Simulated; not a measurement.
La2MgAl3: single-point calculation

La2MgAl3 (defect cell, 24 atoms in the cell), computed with DFT, PBE, plane waves, PAW, no spin polarisation.

The structure derives from a Materials Project entry. Some settings of this run were made unusual or wrong on purpose. Figures and captions count atoms from 1; the log counts them from 0 in places.

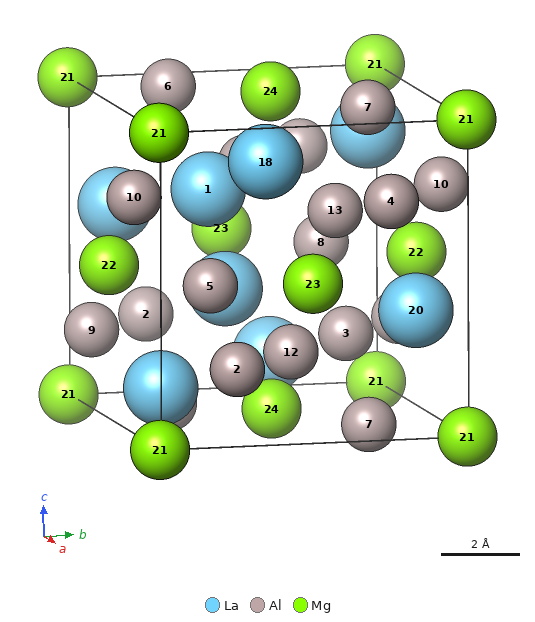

**Figure 1.** The input geometry (spheres-only view of the cell of the calculation, seen slightly off an axis; atoms are numbered from 1 in the order of the input). An atom can appear more than once, as a periodic image.

Input:
```yaml
crystal:
  lattice:
    - [5.8847927644, -3.3975866883, 4.7194118789]
    - [0.0, 6.7951733716, 4.7194118825]
    - [-5.8847927644, -3.3975866883, 4.7194118789]
  atoms:
    - { symbol: La, position: [0.5224079792, 0.2971245577, 0.7267235264] }
    - { symbol: Al, position: [0.0035141424, 0.2469194012, 0.2442869577] }
    - { symbol: Al, position: [0.4933890503, 0.7517844485, 0.2474372913] }
    - { symbol: Al, position: [-0.0001169194, 0.7507326037, 0.7522296189] }
    - { symbol: Al, position: [0.7637205424, 0.2313660374, 0.4667260586] }
    - { symbol: Al, position: [0.2488684707, 0.2491603292, 0.0049938794] }
    - { symbol: Al, position: [0.7518652682, 0.7485666892, 0.0058717198] }
    - { symbol: Al, position: [0.2356806928, 0.7487018783, 0.4920671313] }
    - { symbol: Al, position: [0.2483383071, -0.0028861536, 0.2482691662] }
    - { symbol: Al, position: [0.7495237283, -0.0119762685, 0.7530899758] }
    - { symbol: Al, position: [0.224784254, 0.5073788867, 0.7510934849] }
    - { symbol: Al, position: [0.7469234845, 0.4972638128, 0.244486151] }
    - { symbol: Al, position: [0.6818531778, 0.6621188677, 0.6718849527] }
    - { symbol: La, position: [0.111726152, 0.6171984783, 0.122372653] }
    - { symbol: La, position: [0.6161940515, 0.1123200081, 0.1240039319] }
    - { symbol: La, position: [0.1100708491, 0.1164893485, 0.6137552948] }
    - { symbol: La, position: [0.3819359359, 0.3924302125, 0.3844600021] }
    - { symbol: La, position: [0.8810486061, 0.3773241317, 0.8727751563] }
    - { symbol: La, position: [0.3826740462, 0.8582304654, 0.8625022897] }
    - { symbol: La, position: [0.8719532558, 0.8673206828, 0.3817419189] }
    - { symbol: Mg, position: [0.001727232, -0.0049391097, 0.0008532166] }
    - { symbol: Mg, position: [0.4991323167, -0.0197395615, 0.4963738878] }
    - { symbol: Mg, position: [-0.0192217008, 0.5003892491, 0.4998943917] }
    - { symbol: Mg, position: [0.4895042581, 0.5102854183, 0.0202019786] }
basis:
  ecutwfc: "20 eV"
  xc_grid: 2
kpoints:
  mp_grid: { grid: [3, 3, 3], shift: [0.0, 0.0, 0.0] }
hamiltonian:
  xc: pbe
scf:
  occupations: { method: gaussian, width: 0.05 }
  max_iter: 75
output:
  forces: true
  eigenvalues: true
```

Launch command:
```bash
dft run input.yaml --threads 8 --pin off --max-ram 14336MiB --backend cpu --events-out ev --progress --plain --runs-dir out
```

Log:
```
Warning: basis.ecutwfc = 20 eV is below the records' recommended 420 eV, and the density's cutoff is lower with it unless basis.ecutrho_ratio is high enough to keep the records' density cutoff: compare with a run at a higher cutoff
Engine: dft, aarch64-unknown-linux-gnu
Pseudopotentials: kind: paw
Pseudopotential: La, paw, valence charge 11, recommended cutoff 420 eV (normal), La.paw
Pseudopotential: Al, paw, valence charge 3, recommended cutoff 420 eV (normal), Al.paw
Pseudopotential: Mg, paw, valence charge 10, recommended cutoff 420 eV (normal), Mg.paw
Functional definition: PBE
  parameter kappa = 0.804
  parameter beta = 0.06672455060314922
  exchange = pbe_x(kappa = kappa, mu = beta*pi^2/3)
  correlation = pbe_c(beta = beta)
Crystal: 24 atoms, lattice volume = 566.162 Å³
Basis set: ecut = 20 eV, 117 PW (Γ), exchange–correlation on 30×30×30 points (8 copies of the dense FFT grid, shifted against one another)
Bands: 106, of which v1, the nominal top of the filled ones, is band 82 counted from 1 (81 counted from 0)
Symmetry: 1 space group operations
Space group: P1 (ITA 1), of the structure as read, at distance tolerance 8.3e-5 Å
k-points: 14 of 27 (time reversal used)
Non-local potential: La, projectors of the file, l = 0: 3, l = 1: 2, l = 2: 2, l = 3: 3
Non-local potential: Al, projectors of the file, l = 0: 2, l = 1: 2, l = 2: 1
Non-local potential: Mg, projectors of the file, l = 0: 3, l = 1: 2, l = 2: 1
PAW form: soft (Blöchl's): semilocal exchange-correlation on the pseudo side does not see the compensation charge
PAW one-centre angular grid: La, 590 points (default); XC on 64 Gauss nodes
PAW one-centre angular grid: Al, 110 points (default); XC on 64 Gauss nodes
PAW one-centre angular grid: Mg, 110 points (default); XC on 64 Gauss nodes
Initial density: superposition of atomic densities (neutral atoms: chi_scale 0, normalization atom), corrected by the library's trained network
Initial wavefunctions: pseudopotential atomic-orbital guess
Functional: x = pbe(κ = 0.804, μ = 0.2195149727645171), c = pbe(β = 0.06672455060314922)
SCF iter   1: F=—  HF=-61360.411770 eV  |F-HF|=—  |Δ(HF+E_count)|=         —  Δρ=6.27e-1  dr2=2.87e3  ethr=1.77e-3  ⟨swp⟩=1.0  Hψ=1597  notcnv=0
preconditioner: auto → LDOS  [metal: Δε(μ)=0.017 eV  Ē_g=8.628 eV  σ=0.050 eV  W_gap=0.19  n_scr=92 (ndim 8)  ℏωp=18.5 eV  f_vac=0.226  D(μ)=18.82/eV (n_scr^D=146)  β→1.0]
SCF iter   2: F=—  HF=-58780.173120 eV  |F-HF|=—  |Δ(HF+E_count)|=    2.58e3  Δρ=1.24e-1  dr2=3.33e2  ethr=1.77e-3  ⟨swp⟩=1.0  Hψ=1597  notcnv=0
SCF iter   3: F=—  HF=-58600.958490 eV  |F-HF|=—  |Δ(HF+E_count)|=    1.79e2  Δρ=4.25e-2  dr2=4.08e1  ethr=1.77e-3  ⟨swp⟩=1.0  Hψ=1597  notcnv=0
SCF iter   4: F=—  HF=-58574.709277 eV  |F-HF|=—  |Δ(HF+E_count)|=    2.62e1  Δρ=8.18e-3  dr2=1.57e0  ethr=1.77e-3  ⟨swp⟩=1.0  Hψ=1597  notcnv=0
SCF iter   5: F=—  HF=-58573.727767 eV  |F-HF|=—  |Δ(HF+E_count)|=   9.82e-1  Δρ=1.81e-3  dr2=7.28e-2  ethr=9.60e-4  ⟨swp⟩=1.0  Hψ=1597  notcnv=0
SCF iter   6: F=—  HF=-58573.685745 eV  |F-HF|=—  |Δ(HF+E_count)|=   4.20e-2  Δρ=3.39e-4  dr2=2.70e-3  ethr=4.44e-5  ⟨swp⟩=2.0  Hψ=1691  notcnv=0
SCF iter   7: F=—  HF=-58573.684654 eV  |F-HF|=—  |Δ(HF+E_count)|=   1.09e-3  Δρ=8.99e-5  dr2=1.91e-4  ethr=1.65e-6  ⟨swp⟩=2.0  Hψ=1702  notcnv=0
SCF iter   8: F=—  HF=-58573.684574 eV  |F-HF|=—  |Δ(HF+E_count)|=   7.95e-5  Δρ=1.80e-5  dr2=8.05e-6  ethr=1.16e-7  ⟨swp⟩=2.0  Hψ=1968  notcnv=0
SCF iter   9: F=—  HF=-58573.835025 eV  |F-HF|=—  |Δ(HF+E_count)|=   1.50e-1  Δρ=1.91e-4  dr2=7.22e-4  ethr=4.91e-9  ⟨swp⟩=3.0  Hψ=2857  notcnv=0
SCF iter  10: F=—  HF=-58573.835025 eV  |F-HF|=—  |Δ(HF+E_count)|=   5.29e-8  Δρ=1.91e-4  dr2=7.22e-4  ethr=4.91e-9  ⟨swp⟩=1.0  Hψ=1364  notcnv=0
SCF iter  11: F=—  HF=-58573.835022 eV  |F-HF|=—  |Δ(HF+E_count)|=   3.15e-6  Δρ=1.90e-4  dr2=7.11e-4  ethr=4.91e-9  ⟨swp⟩=1.0  Hψ=1247  notcnv=0
SCF iter  12: F=—  HF=-58573.835020 eV  |F-HF|=—  |Δ(HF+E_count)|=   2.19e-6  Δρ=1.89e-4  dr2=7.04e-4  ethr=4.91e-9  ⟨swp⟩=1.0  Hψ=1247  notcnv=0
SCF iter  13: F=—  HF=-58573.834981 eV  |F-HF|=—  |Δ(HF+E_count)|=   3.91e-5  Δρ=1.71e-4  dr2=5.80e-4  ethr=4.91e-9  ⟨swp⟩=2.0  Hψ=1661  notcnv=0
SCF iter  14: F=—  HF=-58573.834870 eV  |F-HF|=—  |Δ(HF+E_count)|=   1.11e-4  Δρ=1.08e-4  dr2=2.29e-4  ethr=4.91e-9  ⟨swp⟩=2.0  Hψ=2189  notcnv=0
SCF iter  15: F=—  HF=-58573.834799 eV  |F-HF|=—  |Δ(HF+E_count)|=   7.14e-5  Δρ=1.28e-5  dr2=3.25e-6  ethr=4.91e-9  ⟨swp⟩=2.0  Hψ=2223  notcnv=0
SCF iter  16: F=—  HF=-58573.834798 eV  |F-HF|=—  |Δ(HF+E_count)|=   9.50e-7  Δρ=5.42e-6  dr2=5.84e-7  ethr=1.98e-9  ⟨swp⟩=1.9  Hψ=1374  notcnv=0
SCF iter  17: F=-58573.834798 eV  HF=-58573.834798 eV  |F-HF|=6.40e-10  |Δ(HF+E_count)|=   1.96e-7  Δρ=1.70e-7  dr2=7.39e-10  ethr=6.10e-11  ⟨swp⟩=2.0  Hψ=3916  notcnv=0
SCF 1 converged in 17 iterations: F = -58573.834798 eV  dr2 = 7.39e-10
  greatest PAW one-centre occupation: 0.931 electrons in one spin orbital (limit 2), on the La atom at site 15 (counted from 0), in its partial waves of l = 0
```

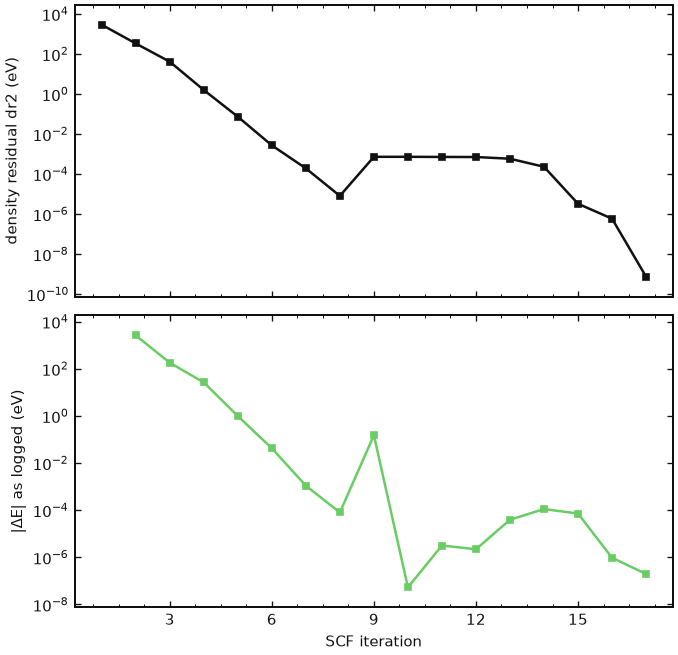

**Figure 2.** Convergence of the self-consistent field: density residual dr2 and size of the energy change against the SCF iteration. The residual comes down, with one marked jump up, by a factor of about 90, at step 9.

```
SCF converged after 17 iterations
Free energy (F): -58573.834798 eV
Harris-Foulkes:  -58573.834798 eV  (|F-HF|=6.40e-10)
Internal energy: -58573.820425 eV  (E = F + TS)
E sigma→0 (E₀):  -58573.827611 eV
Entropy (-TS):   -0.014372 eV (-0.599 meV/atom)
Fermi energy:    17.645946 eV
--- Per-component energies (eV) ---
  E_band       = 186.516349
  E_kinetic    = 1710.396541
  E_local      = -320.341157  (includes V_loc(G=0)·N_el)
  E_nonlocal   = 490.145643
  E_hartree    = 167.181489
  E_xc         = -1766.332162
  E_vxc        = -1802.517241  (∫ρ·V_xc dr)
  E_paw        = -49436.851133  (= ΣΔE_a)
  E_vpaw       = -220.800933  (= ΣTr[D̂ρ^β])
  E_aug_tail   = -4.729581  (compensation charges beyond the density's cutoff)
  E_ewald      = -9413.290065
  E_smearing   = -0.014372  (= −TS)
  E_closure    = 0.000000  (closes the sum)
  Σ components = -58573.834798   (vs F -58573.834798, Δ=0.00e0)
--- Forces (eV/Å), atoms counted from 1 ---
  atom   1  La    -2.63866127   -10.93823627   -11.50552161
  atom   2  Al    -0.06432226     0.37622229     1.22279054
  atom   3  Al    -0.82765888     0.99826910     1.96804435
  atom   4  Al     0.63833600    -0.07251681     0.59646349
  atom   5  Al     1.22077869    -0.74340284    -0.89837900
  atom   6  Al     0.34216579    -0.66757334    -1.79647815
  atom   7  Al    -0.26542306    -0.35908164    -0.62108123
  atom   8  Al     0.09071231    -0.57781385     0.01029454
  atom   9  Al     0.06675793     0.26620569     0.70001326
  atom  10  Al     0.29198368     0.58091236     0.85698052
  atom  11  Al    -0.43904145    -0.37384605     1.35957988
  atom  12  Al     0.83634319    -1.17950966     0.19066737
  atom  13  Al    -1.38856123     1.12876536    -2.54474395
  atom  14  La    -0.52008437     0.77941704     1.58145391
  atom  15  La     2.53504121     4.60420016    -0.72011485
  atom  16  La     2.63877405    -1.91440608     7.34680669
  atom  17  La    -0.70509437     4.81926635   -10.33597801
  atom  18  La    -0.53940920    -7.20483729     6.36055247
  atom  19  La    -3.25712154     8.54992302     3.49371191
  atom  20  La     2.96643435     4.06535655    -0.61237636
  atom  21  Mg     1.46953284     2.04105948     0.72611403
  atom  22  Mg    -1.73781722     0.72442465    -1.79886883
  atom  23  Mg     1.77006214    -4.79145327    -1.55846662
  atom  24  Mg    -2.51419351    -0.15883554     5.94868586
  max |Σ_I F_I| component: 4.75e-2 eV/Å
--- Band table (eV; the first three rows and the last of 14) ---
  k-point 0: bands = ["-55.4199", "-54.2706", "-53.8719", "-48.3284", "-35.2378", "-32.1581", "-31.7169", "-31.4631", "-30.9945", "-30.7022", "-30.1403", "-27.7571", "-6.8059", "-4.1175", "-3.4645", "-2.0935", "-1.7939", "-1.6252", "-1.1893", "-0.9331", "-0.6603", "-0.5681", "-0.4708", "-0.2869", "-0.1011", "0.1501", "0.5676", "0.7242", "1.0277", "1.2743", "1.5524", "1.8306", "2.1392", "2.4486", "2.6843", "2.8374", "3.0329", "3.3134", "3.4512", "3.9178", "4.1303", "4.3592", "4.6478", "4.8722", "5.8209", "6.1874", "6.5453", "7.5983", "9.1513", "9.5130", "9.6601", "11.0601", "11.7722", "11.8799", "12.4432", "12.6264", "12.7213", "13.0197", "13.4117", "13.4870", "13.6430", "13.8879", "13.9530", "14.2591", "14.4892", "14.5734", "14.6961", "14.8013", "14.8882", "15.1747", "15.2514", "15.5314", "15.5674", "15.9425", "16.2116", "16.4075", "16.6052", "16.7216", "17.0469", "17.2091", "17.3728", "17.6399", "17.9437", "17.9822", "18.2238", "18.4256", "18.4537", "18.9637", "19.0364", "19.6101", "19.6363", "19.8222", "20.0639", "20.3249", "20.5584", "20.6417", "21.1763", "21.3995", "21.5152", "21.5908", "21.7888", "21.9217", "22.2631", "22.4968", "22.6028", "22.7893"]
  k-point 1: bands = ["-53.3047", "-52.4688", "-48.8941", "-46.2892", "-33.6621", "-32.1934", "-31.8975", "-31.1599", "-30.1691", "-29.8354", "-28.9781", "-27.9024", "-6.5970", "-3.6547", "-2.4486", "-1.6297", "-1.4202", "-0.9895", "-0.7561", "-0.3838", "-0.2882", "-0.1012", "0.1626", "0.3003", "0.4780", "0.8338", "1.0652", "1.3077", "1.5359", "1.7772", "1.9179", "2.3934", "2.5844", "2.8088", "2.9320", "3.1046", "3.3504", "3.5904", "3.6582", "3.9066", "4.3041", "4.9539", "5.2482", "5.5575", "5.8699", "6.1335", "6.5758", "6.9953", "10.4339", "10.9535", "11.4283", "12.0057", "12.1998", "12.5242", "12.6576", "12.9398", "13.2813", "13.5088", "13.6088", "13.7128", "13.8202", "14.1414", "14.3039", "14.4900", "14.6626", "14.7653", "14.9645", "15.0186", "15.2531", "15.3490", "15.5376", "15.7582", "15.8692", "16.1194", "16.3205", "16.5200", "16.6734", "16.8660", "17.0228", "17.3788", "17.5148", "17.6816", "17.9408", "17.9866", "18.2279", "18.5400", "18.8030", "18.9937", "19.0417", "19.2450", "19.4439", "19.6299", "19.7292", "20.1777", "20.5322", "20.8108", "21.0471", "21.1309", "21.7337", "22.0671", "22.8633", "23.2558", "23.5324", "24.1373", "24.3833", "24.6559"]
  k-point 2: bands = ["-53.7869", "-52.2356", "-48.9840", "-46.3230", "-33.7156", "-32.0899", "-31.7323", "-31.1217", "-30.3377", "-30.1228", "-29.0017", "-27.6802", "-6.8547", "-3.5797", "-2.9316", "-1.8347", "-1.4270", "-0.9020", "-0.6823", "-0.3966", "-0.2271", "0.0053", "0.1445", "0.4073", "0.5271", "0.7675", "1.1808", "1.4440", "1.5467", "1.7163", "1.9349", "2.0617", "2.2335", "2.6779", "2.8477", "3.0313", "3.3705", "3.7425", "3.9977", "4.0613", "4.3238", "4.7428", "5.2069", "5.4585", "5.6346", "6.1019", "6.3573", "8.0502", "10.8281", "11.3102", "11.5136", "11.7416", "12.2169", "12.5236", "12.7892", "12.9267", "13.1325", "13.4360", "13.5194", "13.8100", "13.9035", "14.0805", "14.2142", "14.3564", "14.5136", "14.6413", "14.8501", "15.0738", "15.2406", "15.3845", "15.6631", "15.7331", "15.8962", "16.1451", "16.3557", "16.4611", "16.7373", "16.8473", "17.0517", "17.3006", "17.5346", "17.6442", "17.9203", "18.1226", "18.3886", "18.5941", "18.8528", "19.0384", "19.1400", "19.3380", "19.4616", "19.8342", "19.9692", "20.2100", "20.2331", "20.6528", "20.9099", "21.2260", "21.5478", "21.8415", "22.8274", "23.5792", "23.8157", "24.1111", "24.3421", "24.6777"]
  k-point 13: bands = ["-56.8400", "-55.0492", "-53.5495", "-50.3251", "-34.4913", "-32.9533", "-32.5994", "-32.2029", "-31.4352", "-30.9039", "-30.5833", "-28.5231", "-7.1831", "-3.8820", "-2.8139", "-2.1822", "-1.8243", "-1.4335", "-1.3437", "-1.1459", "-1.0039", "-0.8007", "-0.6529", "-0.4387", "-0.2367", "-0.0018", "0.2828", "0.4941", "0.7225", "0.8943", "1.3825", "1.5263", "1.6513", "1.9214", "2.2703", "2.3928", "2.6464", "3.0238", "3.1670", "3.2754", "3.4748", "3.5705", "3.9345", "4.5220", "4.7410", "5.3998", "6.0027", "7.0563", "9.7705", "10.2078", "10.8609", "11.5700", "11.8546", "12.3374", "12.4967", "12.6249", "12.7928", "12.9255", "13.0915", "13.4034", "13.6273", "13.6732", "13.8690", "13.9785", "14.1520", "14.3544", "14.5805", "14.7076", "15.0774", "15.2212", "15.3383", "15.5772", "15.7403", "15.9595", "16.1175", "16.2306", "16.6198", "16.7561", "16.9189", "17.0289", "17.1244", "17.2842", "17.5590", "17.7810", "17.9816", "18.0669", "18.3576", "18.4394", "18.7355", "18.8518", "19.0986", "19.3024", "19.4721", "19.7068", "19.9003", "20.0184", "20.1113", "20.2609", "20.4583", "20.8895", "21.0668", "21.1860", "21.4334", "21.6087", "21.8191", "22.2461"]
```

Outcome:

| quantity | value |
| --- | --- |
| outcome | converged |
| electrons treated | 164 |
| free energy | −58573.8348 eV |
| Fermi energy | 17.646 eV |
| gap on the k-point mesh | none (metallic) |
| largest force (length of the vector) | 16.093 eV/Å |
| hardware | 8 threads of Arm Neoverse V1, 24 GiB of memory available, shared host |
| wall time | 1.4 s (CPU time 9.5 s) |
| peak memory | 0.46 GiB |

What went wrong:

The input was spoiled on purpose: a cutoff far too low (`basis.ecutwfc`). The plane-wave basis is far from complete, so energies, forces and above all the stress are wrong. The run converged all the same; its numbers are those of the faulty input and shouldn't be used. The program warns: the cutoff is below the recommended one.
